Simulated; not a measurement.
## GaN (P6_3mc): Bi_Ga, q = +1

How does the lattice of GaN (P6_3mc) respond to Bi_Ga at charge +1, and which states lie at the filling edge? The model is a cell of 72 host atoms with 1 Ga taken out and 1 Bi put in.

Method: plane-wave PAW DFT, r2SCAN; relaxation and single points of a defect supercell at fixed charge in a uniform background.

**1. Starting point**

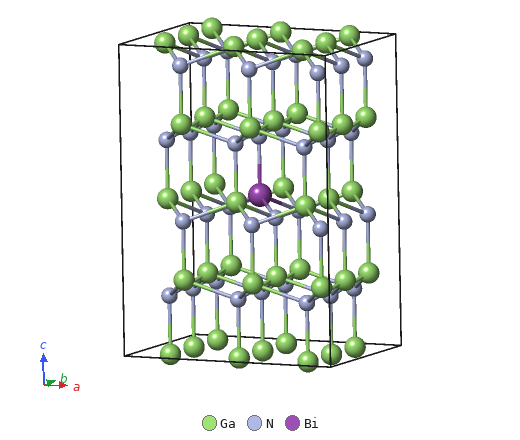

Start, viewed from a free direction; gallium green, nitrogen light blue, bismuth purple. Some periodic images of atoms are drawn too.

The cell holds 72 atoms: 35 Ga, 36 N and 1 Bi. Cell: a = 9.550 Å, b = 9.550 Å, c = 10.368 Å, α = 90.0°, β = 90.0°, γ = 120.0°. It derives from GaN (space group P6_3mc). Nearest the centre at fractional (0.444, 0.556, 0.500): Bi34 at 0.00 Å, N11 at 1.95 Å, N43 at 1.95 Å, N35 at 1.95 Å, N40 at 1.95 Å, Ga9 at 3.18 Å, Ga13 at 3.18 Å, Ga41 at 3.18 Å. The cell carries charge +1.

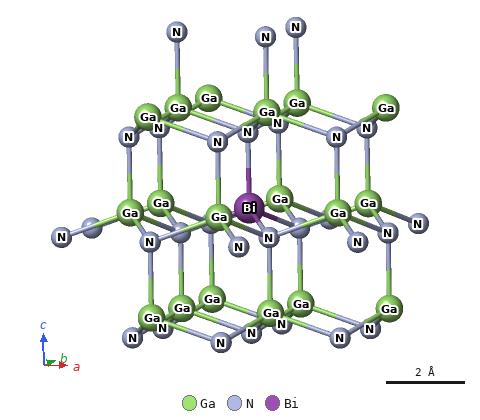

The atoms within 5 Å of the centre.

Coordinates:

```xyz
72
Lattice="9.5498 0.0000 0.0000 -4.7749 8.2704 0.0000 0.0000 0.0000 10.3677" Properties=species:S:1:pos:R:3 pbc="T T T"
Ga    1.5916    0.9189    2.5873
Ga    0.0000    1.8379    5.1792
N     1.5916    0.9189    4.5405
N     0.0000    1.8379    1.9486
Ga    1.5916    0.9189    7.7711
Ga    0.0000    1.8379   10.3630
N     1.5916    0.9189    9.7243
N     0.0000    1.8379    7.1324
Ga    0.0000    3.6757    2.5873
Ga   -1.5916    4.5947    5.1792
N     0.0000    3.6757    4.5405
N    -1.5916    4.5947    1.9486
Ga    0.0000    3.6757    7.7711
Ga   -1.5916    4.5947   10.3630
N     0.0000    3.6757    9.7243
N    -1.5916    4.5947    7.1324
Ga   -1.5916    6.4325    2.5873
Ga   -3.1833    7.3515    5.1792
N    -1.5916    6.4325    4.5405
N    -3.1833    7.3515    1.9486
Ga   -1.5916    6.4325    7.7711
Ga   -3.1833    7.3515   10.3630
N    -1.5916    6.4325    9.7243
N    -3.1833    7.3515    7.1324
Ga    4.7749    0.9189    2.5873
Ga    3.1833    1.8379    5.1792
N     4.7749    0.9189    4.5405
N     3.1833    1.8379    1.9486
Ga    4.7749    0.9189    7.7711
Ga    3.1833    1.8379   10.3630
N     4.7749    0.9189    9.7243
N     3.1833    1.8379    7.1324
Ga    3.1833    3.6757    2.5873
Bi    1.5916    4.5947    5.1792
N     3.1833    3.6757    4.5405
N     1.5916    4.5947    1.9486
Ga    3.1833    3.6757    7.7711
Ga    1.5916    4.5947   10.3630
N     3.1833    3.6757    9.7243
N     1.5916    4.5947    7.1324
Ga    1.5916    6.4325    2.5873
Ga    0.0000    7.3515    5.1792
N     1.5916    6.4325    4.5405
N     0.0000    7.3515    1.9486
Ga    1.5916    6.4325    7.7711
Ga    0.0000    7.3515   10.3630
N     1.5916    6.4325    9.7243
N     0.0000    7.3515    7.1324
Ga    7.9582    0.9189    2.5873
Ga    6.3665    1.8379    5.1792
N     7.9582    0.9189    4.5405
N     6.3665    1.8379    1.9486
Ga    7.9582    0.9189    7.7711
Ga    6.3665    1.8379   10.3630
N     7.9582    0.9189    9.7243
N     6.3665    1.8379    7.1324
Ga    6.3665    3.6757    2.5873
Ga    4.7749    4.5947    5.1792
N     6.3665    3.6757    4.5405
N     4.7749    4.5947    1.9486
Ga    6.3665    3.6757    7.7711
Ga    4.7749    4.5947   10.3630
N     6.3665    3.6757    9.7243
N     4.7749    4.5947    7.1324
Ga    4.7749    6.4325    2.5873
Ga    3.1833    7.3515    5.1792
N     4.7749    6.4325    4.5405
N     3.1833    7.3515    1.9486
Ga    4.7749    6.4325    7.7711
Ga    3.1833    7.3515   10.3630
N     4.7749    6.4325    9.7243
N     3.1833    7.3515    7.1324
```

Screening for the image-charge correction: ε∞ = (5.83, 5.83, 6.02), ε0 = (10.10, 10.10, 11.19), computed on the host (DFPT, PBEsol, on the r2SCAN cell), and a cell off the functional's own equilibrium shifts the ionic part.

The cell's shortest repeat is 9.5 Å.

The run is spin-polarised, with the moment locked to 1 μB.

**2. Relaxation, r2SCAN**

Random displacements of about 0.05 Å break the site symmetry at the start, so that the relaxation can reach a distorted minimum if there is one. Forces are taken at one point at (¼, ¼, ¼). The cell holds 1 electron fewer than the neutral one, with a uniform background that keeps it neutral on the whole. The electron count is odd, so at least one spin is unpaired; this run locks the moment at 1 μB.

Input file qp1_M1.relax/input.yaml:

```yaml
crystal:
  lattice:
    - [3.18327254, 0.0, 0.0]
    - [-1.59163627, 2.75679489, 0.0]
    - [0.0, 0.0, 5.18383161]
  atoms:
    - { symbol: Ga, position: [0.66666667, 0.33333333, 0.49910624] }
    - { symbol: Ga, position: [0.33333333, 0.66666667, 0.99910624] }
    - { symbol: "N", position: [0.66666667, 0.33333333, 0.87589376] }
    - { symbol: "N", position: [0.33333333, 0.66666667, 0.37589376] }
  supercell: [3, 3, 2]
  defects: [{ substitution: { at: 33, symbol: Bi } }]
total_charge: 1
basis:
  ecutwfc: 500
  xc_grid: 2
hamiltonian:
  xc: r2scan
  pseudopotentials: { kind: paw, paw: { folder: soft_1 } }
kpoints:
  mp_grid: { grid: [1, 1, 1], shift: [0.25, 0.25, 0.25] }
magnetization:
  spin_polarized: true
  initial_magnetization: 1
  spin_locking: { lock_magnetization: hard }
scf:
  occupations: { method: fixed }
  max_iter: 60
output:
  forces: true
  charged_corrections: { epsilon: [5.83, 5.83, 6.02], static_epsilon: [10.1, 10.1, 11.19] }
relax:
  f_tol: 0.02
  max_steps: 80
  random_displacement: { amplitude: 0.05, seed: 2477 }
checkpoint:
  write: "../qp1_M1.relax.run"
  compress: false
  write_wavefunctions: true
  write_every: 100000
```

On the command line:

```bash
$ dft run input.yaml --threads 8 --pin off --max-ram 15073MiB --backend cpu --events-out ev --progress --plain --runs-dir out
```

Numbers of over 12 decimals in the logs are rounded to 6 here.

Log:

```text
[... repeated set-up lines and file paths are left out, and long positions are rounded to six places ...]
Warning: This run holds its total moment fixed (magnetization.spin_locking.lock_magnetization: hard) and mixes its density by anderson or broyden (scf.mixing.algorithm, typed or taken by auto). [...]
Engine: dft, aarch64-unknown-linux-gnu
Pseudopotentials: kind: paw
Pseudopotential: Ga, paw, valence charge 13, recommended cutoff 500 eV (meta_gga), soft_1/Ga.paw
Pseudopotential: N, paw, valence charge 5, recommended cutoff 500 eV (meta_gga), soft_1/N.paw
Pseudopotential: Bi, paw, valence charge 15, recommended cutoff 500 eV (meta_gga), soft_1/Bi.paw
Functional definition: r2SCAN
  parameter k0 = 0.174
  parameter k1 = 0.065
  parameter a1 = 4.9479
  exchange = r2scan_x(k0 = k0, k1 = k1, a1 = a1)
  correlation = r2scan_c
Crystal: 72 atoms, lattice volume = 818.845 Å³
Basis set: ecut = 500 eV, 20899 PW (Γ), exchange–correlation on 144×144×160 points (8 copies of the dense FFT grid, shifted against one another)
Bands: 397, of which v1, the nominal top of the filled ones, is band 325 counted from 1 (324 counted from 0)
Symmetry: 1 space group operations
k-points: 1
Non-local potential: Ga, projectors of the file, l = 0: 2, l = 1: 2, l = 2: 3, l = 3: 1
Non-local potential: N, projectors of the file, l = 0: 2, l = 1: 2, l = 2: 1
Non-local potential: Bi, projectors of the file, l = 0: 2, l = 1: 2, l = 2: 2, l = 3: 1
PAW form: soft (Blöchl's): semilocal exchange-correlation on the pseudo side does not see the compensation charge
PAW frozen core: Ga, regenerated for the run's functional (the file was generated under x = pbe(κ = 0.804, μ = 0.219515), c = pbe(β = 0.066725))
PAW frozen core: N, regenerated for the run's functional (the file was generated under x = pbe(κ = 0.804, μ = 0.219515), c = pbe(β = 0.066725))
PAW frozen core: Bi, regenerated for the run's functional (the file was generated under x = pbe(κ = 0.804, μ = 0.219515), c = pbe(β = 0.066725))
PAW one-centre angular grid: Ga, 590 points (default); XC on 160 Gauss nodes
PAW one-centre angular grid: N, 302 points (default); XC on 160 Gauss nodes
PAW one-centre angular grid: Bi, 590 points (default); XC on 160 Gauss nodes
Initial density: superposition of atomic densities (chi_scale 0.1, normalization cell, long waves kept (reshape's long-wave potential 0.04 eV rms))
Starting moments: Σ|m| = 1 μB on 72 of 72 sites
Initial wavefunctions: pseudopotential atomic-orbital guess
Functional: x = r2scan, c = r2scan; τ floored in thin density (d = 2e-4 eV/Å³)
SCF iter   1: F=—  HF=-158997.174430 eV  |F-HF|=—  |Δ(HF+E_count)|=         —  Δρ=6.11e-2 (↑5.96e-2 ↓6.11e-2)  dr2=9.72e1  dr2_τ=2.63e0  dr2_m=6.11e-2  M=1.000 μB ∫|m|=1.018 μB  β_m=1.20  ethr=3.10e-3  ⟨swp⟩=5.0  Hψ=2704  notcnv=0  defer=136
preconditioner: auto → Resta (q_TF=auto, 2.625 Å⁻¹)  ε∞=4.3  [insulator: Δε(μ)=0.770 eV  Ē_g=18.151 eV  n_scr=236 (ndim 8)  ℏωp=33.1 eV  f_vac=0.000  ε∞_Penn≈4.3]
spin=Collinear: Resta preconditioning applied to the charge; magnetization (m = ρ↑ − ρ↓) channel mixes plain (no charge-response kernel on spin).
SCF iter   2: F=—  HF=-158980.342024 eV  |F-HF|=—  |Δ(HF+E_count)|=    1.68e1  Δρ=3.84e-2 (↑3.84e-2 ↓3.77e-2)  dr2=3.44e1  dr2_τ=1.38e-1  dr2_m=1.11e-2  M=1.000 μB ∫|m|=1.140 μB  β_m=1.20  ethr=3.10e-3  ⟨swp⟩=2.5  Hψ=1512  notcnv=0  defer=137  κ⁻¹=1.0e0(r=1)
SCF iter   3: F=—  HF=-158976.975192 eV  |F-HF|=—  |Δ(HF+E_count)|=    3.37e0  Δρ=1.72e-2 (↑1.68e-2 ↓1.72e-2)  dr2=5.35e0  dr2_τ=3.11e-2  dr2_m=3.58e-3  M=1.000 μB ∫|m|=1.174 μB  β_m=1.20  ethr=3.10e-3  ⟨swp⟩=3.0  Hψ=1208  notcnv=0  defer=136  κ⁻¹=7.2e-2(r=2)
SCF iter   4: F=—  HF=-158976.779099 eV  |F-HF|=—  |Δ(HF+E_count)|=   1.96e-1  Δρ=9.40e-3 (↑9.40e-3 ↓9.26e-3)  dr2=1.64e0  dr2_τ=1.56e-2  dr2_m=4.61e-4  M=1.000 μB ∫|m|=1.141 μB  β_m=1.20  ethr=8.24e-4  ⟨swp⟩=2.0  Hψ=773  notcnv=0  defer=140  κ⁻¹=9.8e-3(r=3)
SCF iter   5: F=—  HF=-158976.661967 eV  |F-HF|=—  |Δ(HF+E_count)|=   1.17e-1  Δρ=2.45e-3 (↑2.45e-3 ↓2.15e-3)  dr2=9.16e-2  dr2_τ=7.17e-4  dr2_m=1.08e-3  M=1.000 μB ∫|m|=1.139 μB  β_m=1.20  ethr=2.53e-4  ⟨swp⟩=3.0  Hψ=1101  notcnv=0  defer=140  κ⁻¹=3.9e-4(r=4)
SCF iter   6: F=—  HF=-158976.702601 eV  |F-HF|=—  |Δ(HF+E_count)|=   4.06e-2  Δρ=1.91e-3 (↑1.70e-3 ↓1.91e-3)  dr2=4.80e-2  dr2_τ=2.67e-4  dr2_m=1.65e-4  M=1.000 μB ∫|m|=1.147 μB  β_m=1.20  ethr=1.41e-5  ⟨swp⟩=2.5  Hψ=1305  notcnv=0  defer=141  κ⁻¹=2.1e-4(r=5)
SCF iter   7: F=—  HF=-158976.733293 eV  |F-HF|=—  |Δ(HF+E_count)|=   3.07e-2  Δρ=6.21e-4 (↑6.21e-4 ↓4.33e-4)  dr2=5.19e-3  dr2_τ=3.45e-5  dr2_m=2.34e-4  M=1.000 μB ∫|m|=1.151 μB  β_m=1.20  ethr=7.40e-6  ⟨swp⟩=2.5  Hψ=1410  notcnv=0  defer=141  κ⁻¹=7.2e-5(r=6)
SCF iter   8: F=—  HF=-158976.733695 eV  |F-HF|=—  |Δ(HF+E_count)|=   4.02e-4  Δρ=1.90e-4 (↑1.84e-4 ↓1.90e-4)  dr2=6.21e-4  dr2_τ=6.07e-6  dr2_m=2.09e-6  M=1.000 μB ∫|m|=1.148 μB  β_m=1.20  ethr=8.00e-7  ⟨swp⟩=2.0  Hψ=1373  notcnv=0  defer=141  κ⁻¹=9.1e-6(r=7)
SCF iter   9: F=—  HF=-158976.734576 eV  |F-HF|=—  |Δ(HF+E_count)|=   8.81e-4  Δρ=9.14e-5 (↑8.96e-5 ↓9.14e-5)  dr2=1.28e-4  dr2_τ=1.56e-6  dr2_m=1.48e-6  M=1.000 μB ∫|m|=1.148 μB  β_m=1.20  ethr=9.57e-8  ⟨swp⟩=2.0  Hψ=1309  notcnv=0  defer=141  κ⁻¹=1.9e-6(r=8)
SCF iter  10: F=—  HF=-158976.734923 eV  |F-HF|=—  |Δ(HF+E_count)|=   3.47e-4  Δρ=5.12e-5 (↑5.12e-5 ↓5.06e-5)  dr2=3.73e-5  dr2_τ=3.77e-7  dr2_m=1.40e-7  M=1.000 μB ∫|m|=1.148 μB  β_m=1.20  ethr=1.98e-8  ⟨swp⟩=2.0  Hψ=1299  notcnv=0  defer=141  κ⁻¹=7.8e-7(r=8)
SCF iter  11: F=—  HF=-158976.735031 eV  |F-HF|=—  |Δ(HF+E_count)|=   1.08e-4  Δρ=2.71e-5 (↑2.63e-5 ↓2.71e-5)  dr2=1.11e-5  dr2_τ=8.00e-8  dr2_m=8.03e-8  M=1.000 μB ∫|m|=1.148 μB  β_m=1.20  ethr=5.75e-9  ⟨swp⟩=2.0  Hψ=1300  notcnv=0  defer=141  κ⁻¹=8.8e-7(r=8)
SCF iter  12: F=-158976.735040 eV  HF=-158976.735040 eV  |F-HF|=6.69e-8  |Δ(HF+E_count)|=   8.69e-6  Δρ=1.31e-5 (↑1.31e-5 ↓1.26e-5)  dr2=3.36e-6  dr2_τ=2.21e-8  dr2_m=2.53e-8  M=1.000 μB ∫|m|=1.148 μB  ethr=1.54e-9  ⟨swp⟩=3.0  Hψ=2046  notcnv=0
SCF 1 converged in 12 iterations: F = -158976.735040 eV  dr2 = 3.36e-6
  greatest PAW one-centre occupation: 0.994 electrons in one spin orbital (limit 2), on the Ga atom at site 32 (counted from 0), in its partial waves of l = 2
relax step   1: F+E_penalty+E_count = -158976.73503990 eV  Δ(F+E_penalty+E_count) = +0.000e0 eV  max|allowed force component| = 5.582e0 eV/Å  Δτ_max = 0.0000 Å  (12 SCF iters, dr2 threshold 1.00e-5 eV, accepted)
[... the SCF cycles and remarks between the steps are left out from here to the last step ...]
[...]
SCF iter   3: F=—  HF=-158980.913623 eV  |F-HF|=—  |Δ(HF+E_count)|=   4.59e-5  Δρ=1.32e-4 (↑1.31e-4 ↓1.32e-4)  dr2=2.55e-4  dr2_τ=1.16e-6  dr2_m=5.53e-7  M=1.000 μB ∫|m|=1.277 μB  β_m=1.20  ethr=9.20e-8  ⟨swp⟩=2.0  Hψ=840  notcnv=0  defer=134  κ⁻¹=4.0e-2(r=2)
SCF iter   4: F=—  HF=-158980.913660 eV  |F-HF|=—  |Δ(HF+E_count)|=   3.70e-5  Δρ=3.23e-5 (↑2.71e-5 ↓3.23e-5)  dr2=1.96e-5  dr2_τ=1.72e-7  dr2_m=8.28e-7  M=1.000 μB ∫|m|=1.277 μB  β_m=1.20  ethr=3.92e-8  ⟨swp⟩=2.0  Hψ=1310  notcnv=0  defer=133  κ⁻¹=3.6e-3(r=3)
SCF iter   5: F=—  HF=-158980.914189 eV  |F-HF|=—  |Δ(HF+E_count)|=   5.29e-4  Δρ=1.99e-5 (↑1.98e-5 ↓1.99e-5)  dr2=8.90e-6  dr2_τ=5.90e-8  dr2_m=4.85e-8  M=1.000 μB ∫|m|=1.277 μB  β_m=1.20  ethr=3.02e-9  ⟨swp⟩=2.0  Hψ=1279  notcnv=0  defer=133  κ⁻¹=1.6e-3(r=4)
SCF iter   6: F=—  HF=-158980.914192 eV  |F-HF|=—  |Δ(HF+E_count)|=   2.39e-6  Δρ=9.73e-6 (↑9.73e-6 ↓9.68e-6)  dr2=2.02e-6  dr2_τ=1.81e-8  dr2_m=3.48e-8  M=1.000 μB ∫|m|=1.277 μB  β_m=1.20  ethr=1.37e-9  ⟨swp⟩=2.0  Hψ=1308  notcnv=0  defer=133  κ⁻¹=2.6e-4(r=5)
SCF iter   7: F=—  HF=-158980.914192 eV  |F-HF|=—  |Δ(HF+E_count)|=   1.72e-7  Δρ=2.27e-6 (↑2.27e-6 ↓2.27e-6)  dr2=1.18e-7  dr2_τ=1.49e-9  dr2_m=2.30e-9  M=1.000 μB ∫|m|=1.277 μB  β_m=1.20  ethr=3.11e-10  ⟨swp⟩=2.0  Hψ=1310  notcnv=0  defer=133  κ⁻¹=5.2e-5(r=6)
SCF iter   8: F=-158980.914192 eV  HF=-158980.914192 eV  |F-HF|=1.03e-7  |Δ(HF+E_count)|=   9.34e-8  Δρ=1.43e-6 (↑1.43e-6 ↓1.41e-6)  dr2=3.73e-8  dr2_τ=4.05e-10  dr2_m=1.52e-10  M=1.000 μB ∫|m|=1.277 μB  ethr=1.54e-11  ⟨swp⟩=3.0  Hψ=2100  notcnv=0
SCF 6 converged in 8 iterations: F = -158980.914192 eV  dr2 = 3.73e-8
relax step   6: F+E_penalty+E_count = -158980.91419197 eV  Δ(F+E_penalty+E_count) = -2.263e-4 eV  max|allowed force component| = 1.622e-2 eV/Å  Δτ_max = 0.0064 Å  (8 SCF iters, accepted)
NSCF: frozen V_eff on 1 k-points
the band table was solved once a step of the walk had ended and its energy, with any forces and stress, was formed, with the checks that follow a solve (3024 applications of the Hamiltonian). They found nothing against the state; [...]
iter 1 solved again at ethr=5.75e-12 eV; its pass at ethr=3.10e-3 eV (dr2=3.73e-8 eV) is discarded
SCF iter   1: F=—  HF=-158980.914192 eV  |F-HF|=—  |Δ(HF+E_count)|=         —  Δρ=1.43e-6 (↑1.43e-6 ↓1.41e-6)  dr2=3.73e-8  dr2_τ=4.04e-10  dr2_m=1.51e-10  M=1.000 μB ∫|m|=1.277 μB  β_m=1.20  ethr=5.75e-12  ⟨swp⟩=2.0  Hψ=2821  notcnv=0
SCF iter   2: F=-158980.914192 eV  HF=-158980.914192 eV  |F-HF|=5.81e-8  |Δ(HF+E_count)|=   5.47e-8  Δρ=1.11e-6 (↑1.11e-6 ↓1.11e-6)  dr2=2.24e-8  dr2_τ=2.12e-10  dr2_m=1.29e-11  M=1.000 μB ∫|m|=1.277 μB  ethr=5.75e-12  ⟨swp⟩=3.0  Hψ=1561  notcnv=0
SCF 7 converged in 2 iterations: F = -158980.914192 eV  dr2 = 2.24e-8
NSCF: frozen V_eff on 1 k-points
the band table was solved once a step of the walk had ended and its energy, with any forces and stress, was formed, with the checks that follow a solve (2221 applications of the Hamiltonian). They found nothing against the state; [...]
SCF converged after 2 iterations
Stability not checked: this state was not tested for a lower state beside it, because the mixer in use, unlike msr1, does not test its closes by its own steps (another_mixer; see scf.mixing.algorithm and scf.lower_state_search)
Magnetization: 1.0000 μB (325.0000 up, 324.0000 down)
Absolute magnetization: 1.2695 μB (∫|ρ↑−ρ↓|, with the PAW one-centre terms)
Spin contamination: 0.0093 ħ² per cell (⟨S²⟩ above its minimum at these occupations)
Per-site moments (μB) at R_I (Å): [(6.12241739962948e-5, 0.799749), (-0.000605594, 0.789245), (-0.000871552, 0.800331), [... 69 left out ...]
Free energy (F): -158980.914192 eV
Harris-Foulkes:  -158980.914192 eV  (|F-HF|=5.81e-8)
Internal energy: -158980.914192 eV  (E = F + TS)
E sigma→0 (E₀):  -158980.914192 eV
Fermi energy:    10.899043 (↑ 10.899043, ↓ 9.432035) eV
--- Per-component energies (eV) ---
  E_band       = -453.646470
  E_kinetic    = 8800.716352
  E_local      = -50603.958750  (includes V_loc(G=0)·N_el)
  E_nonlocal   = -1408.821790
  E_hartree    = 31874.974272
  E_xc         = -4251.255523
  E_vxc        = -5120.264433  (∫ρ·V_xc dr)
  E_paw        = -85769.778248  (= ΣΔE_a)
  E_vpaw       = -16151.698611  (= ΣTr[D̂ρ^β])
  E_aug_tail   = 0.000978  (compensation charges beyond the density's cutoff)
  E_vtau       = 280.431839  (kinetic-family band-sum trace: ∫τ·v_τ [+ j·A + Jᵃ·Aᵃ] dr)
  E_ewald      = -57599.745224
  E_core_change = -23.046258  (= ΣΔE_core)
  E_smearing   = -0.000000  (= −TS)
  E_closure    = -0.000000  (closes the sum)
  E_deformation_potential = 18.352991  (in the stress; not in F)
  Σ components = -158980.914192   (vs F -158980.914192, Δ=0.00e0)
--- Forces (eV/Å), atoms counted from 1 ---
  atom   1  Ga    -0.00009278    -0.00129141     0.00200158
  atom   2  Ga    -0.00050397    -0.00012000     0.00313624
  [... 6 atoms left out ...]
  atom   9  Ga    -0.00285056     0.00010310     0.00393876
  [... 1 atom left out ...]
  atom  11  N     -0.00380396    -0.00348549     0.00024086
  [... 1 atom left out ...]
  atom  13  Ga     0.00430961     0.00204344    -0.00425969
  [... 19 atoms left out ...]
  atom  33  Ga     0.00476339    -0.00318447    -0.00022639
  atom  34  Bi    -0.00320302     0.00436276     0.01644851
  atom  35  N      0.00442862    -0.00163155    -0.00349778
  [... 4 atoms left out ...]
  atom  40  N      0.00151216    -0.00025974     0.00378152
  atom  41  Ga     0.00048359     0.00338607     0.00123461
  [... 1 atom left out ...]
  atom  43  N      0.00102598     0.00257184     0.00018487
  [... 1 atom left out ...]
  atom  45  Ga    -0.00020599    -0.00593812    -0.00646573
  [... 27 atoms left out ...]
  max |Σ_I F_I| component: 1.66e-2 eV/Å
--- Charged-cell corrections in eV (Makov–Payne, q = +1.000 e, ε = [10.100, 10.100, 11.190]) ---
  F (periodic)     = -158980.914192  (uncorrected; the corrections below are reported, never added to it)
  E_corr1          = +0.209877  (monopole, q²α_M/2ε̄L, of the cell on which ε is isotropic)
  F Makov-Payne    = -158980.704315  (F + E_corr1; no measured alignment; for a localised charge, not one spread in a band: unchecked)
  no potential alignment in this run, which stands beside a crystal: run the host's input off dft write-host-input, and read the two finished runs by dft place-levels (neither reads a slab, a wire or a sheet, whose cell leaves a vacuum)
--- Band table (eV) ---
  k-point 0 ↑: bands = ["-13.4363", "-13.4310", "-13.4026", "-13.2928", [... 389 left out ...] "18.9308", "18.9751", "19.0878", "19.1763"]
  k-point 0 ↓: bands = ["-13.3571", "-13.3502", "-13.3299", "-13.2030", [... 389 left out ...] "18.9517", "18.9942", "19.1019", "19.1926"]
--- Relaxed structure (6 steps of the walk, 5 accepted, 0 SCFs on fresh bases) ---
  F+E_penalty+E_count = -158980.91419197 eV   max|allowed force component| = 1.622e-2 eV/Å
  atoms:
    - { symbol: Ga, position: [0.221552, 0.110309, 0.249500] }
    - { symbol: Ga, position: [0.104974, 0.215876, 0.500839] }
    [... 6 atoms left out ...]
    - { symbol: Ga, position: [0.216655, 0.441576, 0.241458] }
    [... 1 atom left out ...]
    - { symbol: N, position: [0.195340, 0.431156, 0.429138] }
    [... 1 atom left out ...]
    - { symbol: Ga, position: [0.215096, 0.440811, 0.757738] }
    [... 19 atoms left out ...]
    - { symbol: Ga, position: [0.557536, 0.441920, 0.241775] }
    - { symbol: Bi, position: [0.442949, 0.556187, 0.501226] }
    - { symbol: N, position: [0.566581, 0.432869, 0.429658] }
    [... 4 atoms left out ...]
    - { symbol: N, position: [0.444034, 0.555431, 0.714757] }
    - { symbol: Ga, position: [0.557829, 0.782728, 0.241531] }
    [... 1 atom left out ...]
    - { symbol: N, position: [0.568094, 0.803777, 0.429229] }
    [... 1 atom left out ...]
    - { symbol: Ga, position: [0.558649, 0.784390, 0.757766] }
    [... 27 atoms left out ...]
```

It took 3.6 min on 8 threads of Arm Neoverse V2, shared host; peak memory 5.1 GiB.

[end of part 1 of 2]

[Logs are printed without paths, hosts, clocks, repeated set-up lines and the standing remarks that a program may print on its own settings, such as how far it seeks lower states.]

[Hosts, paths, dates, database ids (printed as entryN), source tags and the programs' standing remarks are cut or masked in the printed files.]

[A defect's name tells the site on which it was built; relaxed atoms can leave that site.]

[For some hosts the program warned that the k-mesh of the response run may be too coarse for force constants and the static dielectric constant; such warnings are not shown here.]
